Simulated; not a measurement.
# Charge state 0 of V_Al in AlN (P6_3mc)

Aim: the structure, spin and electronic states of V_Al in AlN (P6_3mc) with charge 0. The model is a cell of 72 host atoms with 1 Al taken out.

Calculated with an electronic-structure code; plane-wave PAW DFT, r2SCAN; relaxation and single points of a defect supercell.

## Step 1: The structure

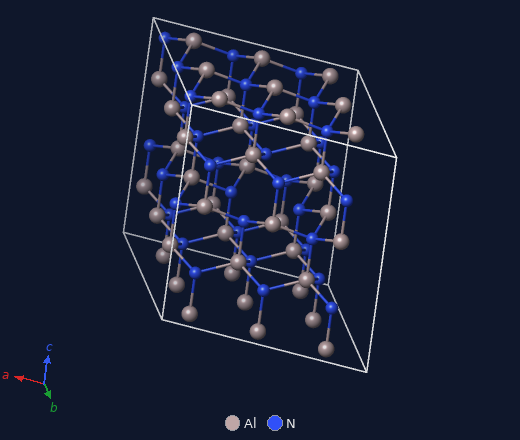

The cell as given, from a free direction (aluminium light grey, nitrogen blue). Some periodic images of atoms are drawn too.

The cell holds 71 atoms: 35 Al and 36 N. Its edges and angles: a = 9.320 Å, b = 9.320 Å, c = 9.956 Å, α = 90.0°, β = 90.0°, γ = 120.0°. It derives from AlN (space group P6_3mc). Nearest the centre at fractional (0.444, 0.556, 0.500): N11 at 1.89 Å, N42 at 1.89 Å, N34 at 1.89 Å, N39 at 1.90 Å, Al9 at 3.07 Å, Al40 at 3.07 Å, Al33 at 3.07 Å, Al13 at 3.07 Å.

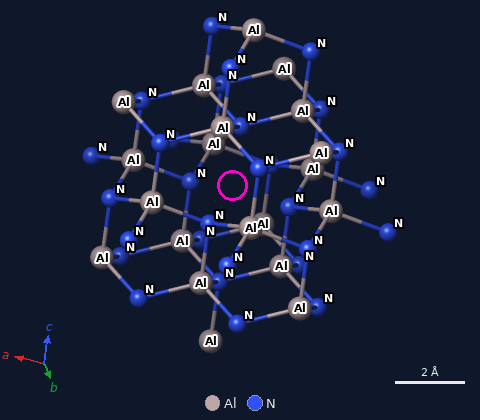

The atoms within 5 Å of the centre. A ring marks the centre wherever it is empty.

As a file:

```xyz
71
Lattice="9.3196 0.0000 0.0000 -4.6598 8.0710 0.0000 0.0000 0.0000 9.9565" Properties=species:S:1:pos:R:3 pbc="T T T"
Al    1.5533    0.8968    2.4852
Al    0.0000    1.7936    4.9743
N     1.5533    0.8968    4.3848
N     0.0000    1.7936    1.8957
Al    1.5533    0.8968    7.4634
Al    0.0000    1.7936    9.9525
N     1.5533    0.8968    9.3631
N     0.0000    1.7936    6.8739
Al    0.0000    3.5871    2.4852
Al   -1.5533    4.4839    4.9743
N     0.0000    3.5871    4.3848
N    -1.5533    4.4839    1.8957
Al    0.0000    3.5871    7.4634
Al   -1.5533    4.4839    9.9525
N     0.0000    3.5871    9.3631
N    -1.5533    4.4839    6.8739
Al   -1.5533    6.2774    2.4852
Al   -3.1065    7.1742    4.9743
N    -1.5533    6.2774    4.3848
N    -3.1065    7.1742    1.8957
Al   -1.5533    6.2774    7.4634
Al   -3.1065    7.1742    9.9525
N    -1.5533    6.2774    9.3631
N    -3.1065    7.1742    6.8739
Al    4.6598    0.8968    2.4852
Al    3.1065    1.7936    4.9743
N     4.6598    0.8968    4.3848
N     3.1065    1.7936    1.8957
Al    4.6598    0.8968    7.4634
Al    3.1065    1.7936    9.9525
N     4.6598    0.8968    9.3631
N     3.1065    1.7936    6.8739
Al    3.1065    3.5871    2.4852
N     3.1065    3.5871    4.3848
N     1.5533    4.4839    1.8957
Al    3.1065    3.5871    7.4634
Al    1.5533    4.4839    9.9525
N     3.1065    3.5871    9.3631
N     1.5533    4.4839    6.8739
Al    1.5533    6.2774    2.4852
Al    0.0000    7.1742    4.9743
N     1.5533    6.2774    4.3848
N     0.0000    7.1742    1.8957
Al    1.5533    6.2774    7.4634
Al    0.0000    7.1742    9.9525
N     1.5533    6.2774    9.3631
N     0.0000    7.1742    6.8739
Al    7.7663    0.8968    2.4852
Al    6.2130    1.7936    4.9743
N     7.7663    0.8968    4.3848
N     6.2130    1.7936    1.8957
Al    7.7663    0.8968    7.4634
Al    6.2130    1.7936    9.9525
N     7.7663    0.8968    9.3631
N     6.2130    1.7936    6.8739
Al    6.2130    3.5871    2.4852
Al    4.6598    4.4839    4.9743
N     6.2130    3.5871    4.3848
N     4.6598    4.4839    1.8957
Al    6.2130    3.5871    7.4634
Al    4.6598    4.4839    9.9525
N     6.2130    3.5871    9.3631
N     4.6598    4.4839    6.8739
Al    4.6598    6.2774    2.4852
Al    3.1065    7.1742    4.9743
N     4.6598    6.2774    4.3848
N     3.1065    7.1742    1.8957
Al    4.6598    6.2774    7.4634
Al    3.1065    7.1742    9.9525
N     4.6598    6.2774    9.3631
N     3.1065    7.1742    6.8739
```

Known beforehand: the electronic dielectric constant, (4.49, 4.49, 4.72), and the static one, (8.15, 8.15, 9.65), computed on the host (DFPT, PBEsol, on the r2SCAN cell), and a cell off the functional's own equilibrium shifts the ionic part.

The cell's shortest repeat is 9.3 Å.

The total moment is held at 3 μB.

## Step 2: Relaxation, r2SCAN

Random displacements of about 0.05 Å break the site symmetry at the start, so that the relaxation can reach a distorted minimum if there is one. Forces are taken at one point at (¼, ¼, ¼). The moment is locked at 3 μB to get this spin state; other moments, where tried, are runs of their own.

Input file q0_M3.relax/input.yaml:

```yaml
crystal:
  lattice:
    - [9.31956554, 9.0e-08, 0.0]
    - [-4.65978284, 8.07098046, 0.0]
    - [0.0, 0.0, 9.95647772]
  atoms:
    - { symbol: Al, position: [0.22222222, 0.11111111, 0.24960167] }
    - { symbol: Al, position: [0.11111111, 0.22222222, 0.49960167] }
    - { symbol: "N", position: [0.22222222, 0.11111111, 0.44039833] }
    - { symbol: "N", position: [0.11111111, 0.22222222, 0.19039833] }
    - { symbol: Al, position: [0.22222222, 0.11111111, 0.74960167] }
    - { symbol: Al, position: [0.11111111, 0.22222222, 0.99960167] }
    - { symbol: "N", position: [0.22222222, 0.11111111, 0.94039833] }
    - { symbol: "N", position: [0.11111111, 0.22222222, 0.69039833] }
    - { symbol: Al, position: [0.22222222, 0.44444444, 0.24960167] }
    - { symbol: Al, position: [0.11111111, 0.55555556, 0.49960167] }
    - { symbol: "N", position: [0.22222222, 0.44444444, 0.44039833] }
    - { symbol: "N", position: [0.11111111, 0.55555556, 0.19039833] }
    - { symbol: Al, position: [0.22222222, 0.44444444, 0.74960167] }
    - { symbol: Al, position: [0.11111111, 0.55555556, 0.99960167] }
    - { symbol: "N", position: [0.22222222, 0.44444444, 0.94039833] }
    - { symbol: "N", position: [0.11111111, 0.55555556, 0.69039833] }
    - { symbol: Al, position: [0.22222222, 0.77777778, 0.24960167] }
    - { symbol: Al, position: [0.11111111, 0.88888889, 0.49960167] }
    - { symbol: "N", position: [0.22222222, 0.77777778, 0.44039833] }
    - { symbol: "N", position: [0.11111111, 0.88888889, 0.19039833] }
    - { symbol: Al, position: [0.22222222, 0.77777778, 0.74960167] }
    - { symbol: Al, position: [0.11111111, 0.88888889, 0.99960167] }
    - { symbol: "N", position: [0.22222222, 0.77777778, 0.94039833] }
    - { symbol: "N", position: [0.11111111, 0.88888889, 0.69039833] }
    - { symbol: Al, position: [0.55555556, 0.11111111, 0.24960167] }
    - { symbol: Al, position: [0.44444444, 0.22222222, 0.49960167] }
    - { symbol: "N", position: [0.55555556, 0.11111111, 0.44039833] }
    - { symbol: "N", position: [0.44444444, 0.22222222, 0.19039833] }
    - { symbol: Al, position: [0.55555556, 0.11111111, 0.74960167] }
    - { symbol: Al, position: [0.44444444, 0.22222222, 0.99960167] }
    - { symbol: "N", position: [0.55555556, 0.11111111, 0.94039833] }
    - { symbol: "N", position: [0.44444444, 0.22222222, 0.69039833] }
    - { symbol: Al, position: [0.55555556, 0.44444444, 0.24960167] }
    - { symbol: "N", position: [0.55555556, 0.44444444, 0.44039833] }
    - { symbol: "N", position: [0.44444444, 0.55555556, 0.19039833] }
    - { symbol: Al, position: [0.55555556, 0.44444444, 0.74960167] }
    - { symbol: Al, position: [0.44444444, 0.55555556, 0.99960167] }
    - { symbol: "N", position: [0.55555556, 0.44444444, 0.94039833] }
    - { symbol: "N", position: [0.44444444, 0.55555556, 0.69039833] }
    - { symbol: Al, position: [0.55555556, 0.77777778, 0.24960167] }
    - { symbol: Al, position: [0.44444444, 0.88888889, 0.49960167] }
    - { symbol: "N", position: [0.55555556, 0.77777778, 0.44039833] }
    - { symbol: "N", position: [0.44444444, 0.88888889, 0.19039833] }
    - { symbol: Al, position: [0.55555556, 0.77777778, 0.74960167] }
    - { symbol: Al, position: [0.44444444, 0.88888889, 0.99960167] }
    - { symbol: "N", position: [0.55555556, 0.77777778, 0.94039833] }
    - { symbol: "N", position: [0.44444444, 0.88888889, 0.69039833] }
    - { symbol: Al, position: [0.88888889, 0.11111111, 0.24960167] }
    - { symbol: Al, position: [0.77777778, 0.22222222, 0.49960167] }
    - { symbol: "N", position: [0.88888889, 0.11111111, 0.44039833] }
    - { symbol: "N", position: [0.77777778, 0.22222222, 0.19039833] }
    - { symbol: Al, position: [0.88888889, 0.11111111, 0.74960167] }
    - { symbol: Al, position: [0.77777778, 0.22222222, 0.99960167] }
    - { symbol: "N", position: [0.88888889, 0.11111111, 0.94039833] }
    - { symbol: "N", position: [0.77777778, 0.22222222, 0.69039833] }
    - { symbol: Al, position: [0.88888889, 0.44444444, 0.24960167] }
    - { symbol: Al, position: [0.77777778, 0.55555556, 0.49960167] }
    - { symbol: "N", position: [0.88888889, 0.44444444, 0.44039833] }
    - { symbol: "N", position: [0.77777778, 0.55555556, 0.19039833] }
    - { symbol: Al, position: [0.88888889, 0.44444444, 0.74960167] }
    - { symbol: Al, position: [0.77777778, 0.55555556, 0.99960167] }
    - { symbol: "N", position: [0.88888889, 0.44444444, 0.94039833] }
    - { symbol: "N", position: [0.77777778, 0.55555556, 0.69039833] }
    - { symbol: Al, position: [0.88888889, 0.77777778, 0.24960167] }
    - { symbol: Al, position: [0.77777778, 0.88888889, 0.49960167] }
    - { symbol: "N", position: [0.88888889, 0.77777778, 0.44039833] }
    - { symbol: "N", position: [0.77777778, 0.88888889, 0.19039833] }
    - { symbol: Al, position: [0.88888889, 0.77777778, 0.74960167] }
    - { symbol: Al, position: [0.77777778, 0.88888889, 0.99960167] }
    - { symbol: "N", position: [0.88888889, 0.77777778, 0.94039833] }
    - { symbol: "N", position: [0.77777778, 0.88888889, 0.69039833] }
  host:
    repeats: [3, 3, 2]
    atoms:
      - { symbol: Al, position: [0.66666667, 0.33333333, 0.49920333] }
      - { symbol: Al, position: [0.33333333, 0.66666667, 0.99920333] }
      - { symbol: "N", position: [0.66666667, 0.33333333, 0.88079667] }
      - { symbol: "N", position: [0.33333333, 0.66666667, 0.38079667] }
basis:
  ecutwfc: 500
  xc_grid: 2
hamiltonian:
  xc: r2scan
  pseudopotentials: { kind: paw, paw: { folder: soft_1 } }
kpoints:
  mp_grid: { grid: [1, 1, 1], shift: [0.25, 0.25, 0.25] }
magnetization:
  spin_polarized: true
  initial_magnetization: 3
  spin_locking: { lock_magnetization: hard }
scf:
  occupations: { method: fixed }
  max_iter: 100
output:
  forces: true
  charged_corrections:
    epsilon: [4.49, 4.49, 4.72]
    static_epsilon: [8.15, 8.15, 9.65]
    defect_position: [0.444444, 0.555556, 0.499602]
relax:
  f_tol: 0.02
  max_steps: 80
  random_displacement: { amplitude: 0.05, seed: 5767 }
checkpoint:
  write: "../q0_M3.relax.run"
  compress: false
  write_wavefunctions: true
  write_every: 100000
```

On the command line:

```bash
$ dft run input.yaml --threads 4 --pin off --max-ram 15073MiB --backend cpu --events-out ev --progress --plain --runs-dir out
```

Numbers of over 12 decimals in the logs are rounded to 6 here.

What it wrote:

```text
[... repeated set-up lines and file paths are left out, and long positions are rounded to six places ...]
Warning: This run holds its total moment fixed (magnetization.spin_locking.lock_magnetization: hard) and mixes its density by anderson or broyden (scf.mixing.algorithm, typed or taken by auto). [...]
Engine: dft, aarch64-unknown-linux-gnu
Pseudopotentials: kind: paw
Pseudopotential: Al, paw, valence charge 3, recommended cutoff 500 eV (meta_gga), soft_1/Al.paw
Pseudopotential: N, paw, valence charge 5, recommended cutoff 500 eV (meta_gga), soft_1/N.paw
Functional definition: r2SCAN
  parameter k0 = 0.174
  parameter k1 = 0.065
  parameter a1 = 4.9479
  exchange = r2scan_x(k0 = k0, k1 = k1, a1 = a1)
  correlation = r2scan_c
Crystal: 71 atoms, lattice volume = 748.907 Å³
Basis set: ecut = 500 eV, 18913 PW (Γ), exchange–correlation on 144×144×150 points (8 copies of the dense FFT grid, shifted against one another)
Bands: 215, of which v1, the nominal top of the filled ones, is band 143 counted from 1 (142 counted from 0)
Symmetry: 1 space group operations
k-points: 1
Non-local potential: Al, projectors of the file, l = 0: 2, l = 1: 2, l = 2: 1
Non-local potential: N, projectors of the file, l = 0: 2, l = 1: 2, l = 2: 1
PAW form: soft (Blöchl's): semilocal exchange-correlation on the pseudo side does not see the compensation charge
PAW frozen core: Al, regenerated for the run's functional (the file was generated under x = pbe(κ = 0.804, μ = 0.219515), c = pbe(β = 0.066725))
PAW frozen core: N, regenerated for the run's functional (the file was generated under x = pbe(κ = 0.804, μ = 0.219515), c = pbe(β = 0.066725))
PAW one-centre angular grid: Al, 302 points (default); XC on 160 Gauss nodes
PAW one-centre angular grid: N, 302 points (default); XC on 160 Gauss nodes
Initial density: superposition of atomic densities (chi_scale 0.1, normalization cell, long waves kept (reshape's long-wave potential 0.16 eV rms))
Starting moments: Σ|m| = 3 μB on 71 of 71 sites
Initial wavefunctions: pseudopotential atomic-orbital guess
Functional: x = r2scan, c = r2scan; τ floored in thin density (d = 2e-4 eV/Å³)
SCF iter   1: F=—  HF=-32907.536322 eV  |F-HF|=—  |Δ(HF+E_count)|=         —  Δρ=6.92e-2 (↑6.68e-2 ↓6.92e-2)  dr2=1.61e2  dr2_τ=4.74e0  dr2_m=1.47e0  M=3.000 μB ∫|m|=3.035 μB  β_m=1.20  ethr=3.10e-3  ⟨swp⟩=5.0  Hψ=1395  notcnv=0  defer=132
preconditioner: auto → Resta (q_TF=auto, 2.323 Å⁻¹)  ε∞=3.3  [insulator: Δε(μ)=0.803 eV  Ē_g=15.012 eV  n_scr=144 (ndim 8)  ℏωp=22.9 eV  f_vac=0.000  ε∞_Penn≈3.3]
spin=Collinear: Resta preconditioning applied to the charge; magnetization (m = ρ↑ − ρ↓) channel mixes plain (no charge-response kernel on spin).
SCF iter   2: F=—  HF=-32877.008566 eV  |F-HF|=—  |Δ(HF+E_count)|=    3.05e1  Δρ=3.50e-2 (↑3.50e-2 ↓3.48e-2)  dr2=4.42e1  dr2_τ=3.65e-1  dr2_m=9.05e-3  M=3.000 μB ∫|m|=3.300 μB  β_m=1.20  ethr=3.10e-3  ⟨swp⟩=3.0  Hψ=751  notcnv=0  defer=136  κ⁻¹=1.0e0(r=1)
SCF iter   3: F=—  HF=-32873.004341 eV  |F-HF|=—  |Δ(HF+E_count)|=    4.00e0  Δρ=1.78e-2 (↑1.78e-2 ↓1.76e-2)  dr2=5.92e0  dr2_τ=6.17e-2  dr2_m=1.26e-2  M=3.000 μB ∫|m|=3.382 μB  β_m=1.20  ethr=3.10e-3  ⟨swp⟩=2.0  Hψ=742  notcnv=0  defer=137  κ⁻¹=6.8e-2(r=2)
SCF iter   4: F=—  HF=-32873.661690 eV  |F-HF|=—  |Δ(HF+E_count)|=   6.57e-1  Δρ=1.17e-2 (↑1.16e-2 ↓1.17e-2)  dr2=2.08e0  dr2_τ=2.95e-2  dr2_m=2.25e-3  M=3.000 μB ∫|m|=3.368 μB  β_m=1.20  ethr=2.08e-3  ⟨swp⟩=2.0  Hψ=305  notcnv=0  defer=140  κ⁻¹=6.9e-3(r=3)
SCF iter   5: F=—  HF=-32873.827031 eV  |F-HF|=—  |Δ(HF+E_count)|=   1.65e-1  Δρ=2.39e-3 (↑1.98e-3 ↓2.39e-3)  dr2=7.59e-2  dr2_τ=2.13e-3  dr2_m=6.42e-3  M=3.000 μB ∫|m|=3.336 μB  β_m=1.20  ethr=7.29e-4  ⟨swp⟩=2.5  Hψ=552  notcnv=0  defer=138  κ⁻¹=6.7e-4(r=4)
SCF iter   6: F=—  HF=-32873.843613 eV  |F-HF|=—  |Δ(HF+E_count)|=   1.66e-2  Δρ=1.47e-3 (↑1.15e-3 ↓1.47e-3)  dr2=3.97e-2  dr2_τ=5.18e-4  dr2_m=1.06e-3  M=3.000 μB ∫|m|=3.347 μB  β_m=1.20  ethr=2.66e-5  ⟨swp⟩=2.5  Hψ=545  notcnv=0  defer=141  κ⁻¹=1.8e-4(r=5)
SCF iter   7: F=—  HF=-32873.843937 eV  |F-HF|=—  |Δ(HF+E_count)|=   3.24e-4  Δρ=6.78e-4 (↑6.78e-4 ↓6.28e-4)  dr2=7.44e-3  dr2_τ=1.96e-4  dr2_m=1.71e-4  M=3.000 μB ∫|m|=3.351 μB  β_m=1.20  ethr=1.39e-5  ⟨swp⟩=3.0  Hψ=557  notcnv=0  defer=141  κ⁻¹=9.9e-5(r=6)
SCF iter   8: F=—  HF=-32873.845680 eV  |F-HF|=—  |Δ(HF+E_count)|=   1.74e-3  Δρ=5.03e-4 (↑4.11e-4 ↓5.03e-4)  dr2=3.66e-3  dr2_τ=7.05e-5  dr2_m=1.79e-4  M=3.000 μB ∫|m|=3.349 μB  β_m=1.20  ethr=2.61e-6  ⟨swp⟩=2.0  Hψ=543  notcnv=0  defer=141  κ⁻¹=1.0e-5(r=7)
SCF iter   9: F=—  HF=-32873.846179 eV  |F-HF|=—  |Δ(HF+E_count)|=   4.98e-4  Δρ=2.35e-4 (↑2.18e-4 ↓2.35e-4)  dr2=8.19e-4  dr2_τ=1.17e-5  dr2_m=1.74e-5  M=3.000 μB ∫|m|=3.349 μB  β_m=1.20  ethr=1.29e-6  ⟨swp⟩=2.0  Hψ=556  notcnv=0  defer=141  κ⁻¹=2.8e-6(r=8)
SCF iter  10: F=—  HF=-32873.846421 eV  |F-HF|=—  |Δ(HF+E_count)|=   2.42e-4  Δρ=1.03e-4 (↑8.21e-5 ↓1.03e-4)  dr2=1.80e-4  dr2_τ=3.50e-6  dr2_m=9.84e-6  M=3.000 μB ∫|m|=3.347 μB  β_m=1.20  ethr=2.87e-7  ⟨swp⟩=2.0  Hψ=544  notcnv=0  defer=141  κ⁻¹=3.4e-6(r=8)
[...]
relax step   4: F+E_penalty+E_count = -32876.34163429 eV  Δ(F+E_penalty+E_count) = -5.150e-3 eV  max|allowed force component| = 1.522e-1 eV/Å  Δτ_max = 0.0482 Å  (9 SCF iters, dr2 threshold 2.55e-6 eV, accepted)
relax step   5: F+E_penalty+E_count = -32876.34365338 eV  Δ(F+E_penalty+E_count) = -2.019e-3 eV  max|allowed force component| = 1.049e-1 eV/Å  Δτ_max = 0.0246 Å  (10 SCF iters, dr2 threshold 1.45e-6 eV, accepted)
relax step   6: F+E_penalty+E_count = -32876.34690169 eV  Δ(F+E_penalty+E_count) = -3.248e-3 eV  max|allowed force component| = 4.117e-2 eV/Å  Δτ_max = 0.0134 Å  (8 SCF iters, dr2 threshold 5.23e-6 eV, accepted)
[...]
relax step   7: F+E_penalty+E_count = -32876.34748683 eV  Δ(F+E_penalty+E_count) = -5.851e-4 eV  max|allowed force component| = 3.851e-3 eV/Å  Δτ_max = 0.0037 Å  (9 SCF iters, accepted)
NSCF: frozen V_eff on 1 k-points
the band table was solved once a step of the walk had ended and its energy, with any forces and stress, was formed, with the checks that follow a solve (2407 applications of the Hamiltonian). They found nothing against the state; [...]
iter 1 solved again at ethr=2.52e-11 eV; its pass at ethr=3.10e-3 eV (dr2=7.18e-8 eV) is discarded
SCF iter   1: F=—  HF=-32876.347487 eV  |F-HF|=—  |Δ(HF+E_count)|=         —  Δρ=2.10e-6 (↑1.43e-6 ↓2.10e-6)  dr2=7.19e-8  dr2_τ=1.21e-9  dr2_m=4.73e-9  M=3.000 μB ∫|m|=3.344 μB  β_m=1.20  ethr=2.52e-11  ⟨swp⟩=1.0  Hψ=1200  notcnv=0
SCF iter   2: F=-32876.347487 eV  HF=-32876.347487 eV  |F-HF|=2.02e-8  |Δ(HF+E_count)|=   9.90e-9  Δρ=1.53e-6 (↑1.00e-6 ↓1.53e-6)  dr2=5.15e-8  dr2_τ=3.17e-10  dr2_m=1.35e-9  M=3.000 μB ∫|m|=3.344 μB  ethr=2.52e-11  ⟨swp⟩=3.0  Hψ=961  notcnv=0
SCF 8 converged in 2 iterations: F = -32876.347487 eV  dr2 = 5.15e-8
NSCF: frozen V_eff on 1 k-points
the band table was solved once a step of the walk had ended and its energy, with any forces and stress, was formed, with the checks that follow a solve (1603 applications of the Hamiltonian). They found nothing against the state; [...]
SCF converged after 2 iterations
Stability not checked: this state was not tested for a lower state beside it, because the mixer in use, unlike msr1, does not test its closes by its own steps (another_mixer; see scf.mixing.algorithm and scf.lower_state_search)
Magnetization: 3.0000 μB (144.0000 up, 141.0000 down)
Absolute magnetization: 3.3499 μB (∫|ρ↑−ρ↓|, with the PAW one-centre terms)
Spin contamination: 0.0299 ħ² per cell (⟨S²⟩ above its minimum at these occupations)
Per-site moments (μB) at R_I (Å): [(-1.8179540731447845e-5, 0.777627), (-0.000354909, 0.769623), (0.00098359, 0.772537), [... 68 left out ...]
Free energy (F): -32876.347487 eV
Harris-Foulkes:  -32876.347487 eV  (|F-HF|=2.02e-8)
Internal energy: -32876.347487 eV  (E = F + TS)
E sigma→0 (E₀):  -32876.347487 eV
Fermi energy:    7.026285 (↑ 6.439547, ↓ 7.026285) eV
--- Per-component energies (eV) ---
  E_band       = 327.374736
  E_kinetic    = 5644.182592
  E_local      = -7766.141165  (includes V_loc(G=0)·N_el)
  E_nonlocal   = 1565.974860
  E_hartree    = 2872.687576
  E_xc         = -3426.098554
  E_vxc        = -4204.358786  (∫ρ·V_xc dr)
  E_paw        = -21304.377707  (= ΣΔE_a)
  E_vpaw       = -882.495047  (= ΣTr[D̂ρ^β])
  E_aug_tail   = 0.000342  (compensation charges beyond the density's cutoff)
  E_vtau       = 224.836942  (kinetic-family band-sum trace: ∫τ·v_τ [+ j·A + Jᵃ·Aᵃ] dr)
  E_ewald      = -10459.407314
  E_core_change = -3.168116  (= ΣΔE_core)
  E_smearing   = -0.000000  (= −TS)
  E_closure    = -0.000000  (closes the sum)
  Σ components = -32876.347487   (vs F -32876.347487, Δ=0.00e0)
--- Forces (eV/Å), atoms counted from 1 ---
  atom   1  Al     0.00164371     0.00006160    -0.00128382
  atom   2  Al     0.00031733     0.00308082     0.00045701
  [... 6 atoms left out ...]
  atom   9  Al     0.00174138     0.00068291     0.00354626
  [... 1 atom left out ...]
  atom  11  N     -0.00080704    -0.00027323    -0.00020114
  [... 1 atom left out ...]
  atom  13  Al    -0.00313780    -0.00181446     0.00068266
  [... 19 atoms left out ...]
  atom  33  Al     0.00096863     0.00027424    -0.00150152
  atom  34  N      0.00059512    -0.00050065     0.00030374
  [... 1 atom left out ...]
  atom  36  Al    -0.00073494     0.00046456    -0.00041887
  [... 2 atoms left out ...]
  atom  39  N      0.00093692    -0.00025467    -0.00015871
  atom  40  Al     0.00112784    -0.00373020     0.00338390
  [... 1 atom left out ...]
  atom  42  N     -0.00010121     0.00169967     0.00012169
  [... 1 atom left out ...]
  atom  44  Al    -0.00073679     0.00366718     0.00107874
  [... 27 atoms left out ...]
  max |Σ_I F_I| component: 1.14e-2 eV/Å
--- Band table (eV) ---
  k-point 0 ↑: bands = ["-9.0566", "-8.7607", "-8.7125", "-8.6076", [... 207 left out ...] "17.5927", "17.6446", "17.7195", "17.7569"]
  k-point 0 ↓: bands = ["-8.9915", "-8.7016", "-8.6257", "-8.5218", [... 207 left out ...] "17.6291", "17.7418", "17.7880", "17.8405"]
--- Relaxed structure (7 steps of the walk, 7 accepted, 0 SCFs on fresh bases) ---
  F+E_penalty+E_count = -32876.34748683 eV   max|allowed force component| = 3.851e-3 eV/Å
  atoms:
    - { symbol: Al, position: [0.221943, 0.111000, 0.249252] }
    - { symbol: Al, position: [0.110115, 0.218349, 0.501393] }
    [... 6 atoms left out ...]
    - { symbol: Al, position: [0.223393, 0.444985, 0.245781] }
    [... 1 atom left out ...]
    - { symbol: N, position: [0.197634, 0.432621, 0.433508] }
    [... 1 atom left out ...]
    - { symbol: Al, position: [0.219877, 0.443081, 0.747970] }
    [... 19 atoms left out ...]
    - { symbol: Al, position: [0.554249, 0.444976, 0.248129] }
    - { symbol: N, position: [0.564869, 0.434259, 0.435233] }
    [... 1 atom left out ...]
    - { symbol: Al, position: [0.556081, 0.443049, 0.747697] }
    [... 2 atoms left out ...]
    - { symbol: N, position: [0.444147, 0.554931, 0.706799] }
    - { symbol: Al, position: [0.554266, 0.775930, 0.245889] }
    [... 1 atom left out ...]
    - { symbol: N, position: [0.566473, 0.801369, 0.433568] }
    [... 1 atom left out ...]
    - { symbol: Al, position: [0.556038, 0.779249, 0.748067] }
    [... 27 atoms left out ...]
```

It took 3.1 min on 4 threads of Arm Neoverse V2, shared host; peak memory 2.6 GiB.

(Continued in part 2 of 2.)

[Logs are printed without paths, hosts, clocks, repeated set-up lines and the standing remarks that a program may print on its own settings, such as how far it seeks lower states.]

[Hosts, paths, dates, database ids (printed as entryN), source tags and the programs' standing remarks are cut or masked in the printed files.]

[A defect's name tells the site on which it was built; relaxed atoms can leave that site.]

[For some hosts the program warned that the k-mesh of the response run may be too coarse for force constants and the static dielectric constant; such warnings are not shown here.]
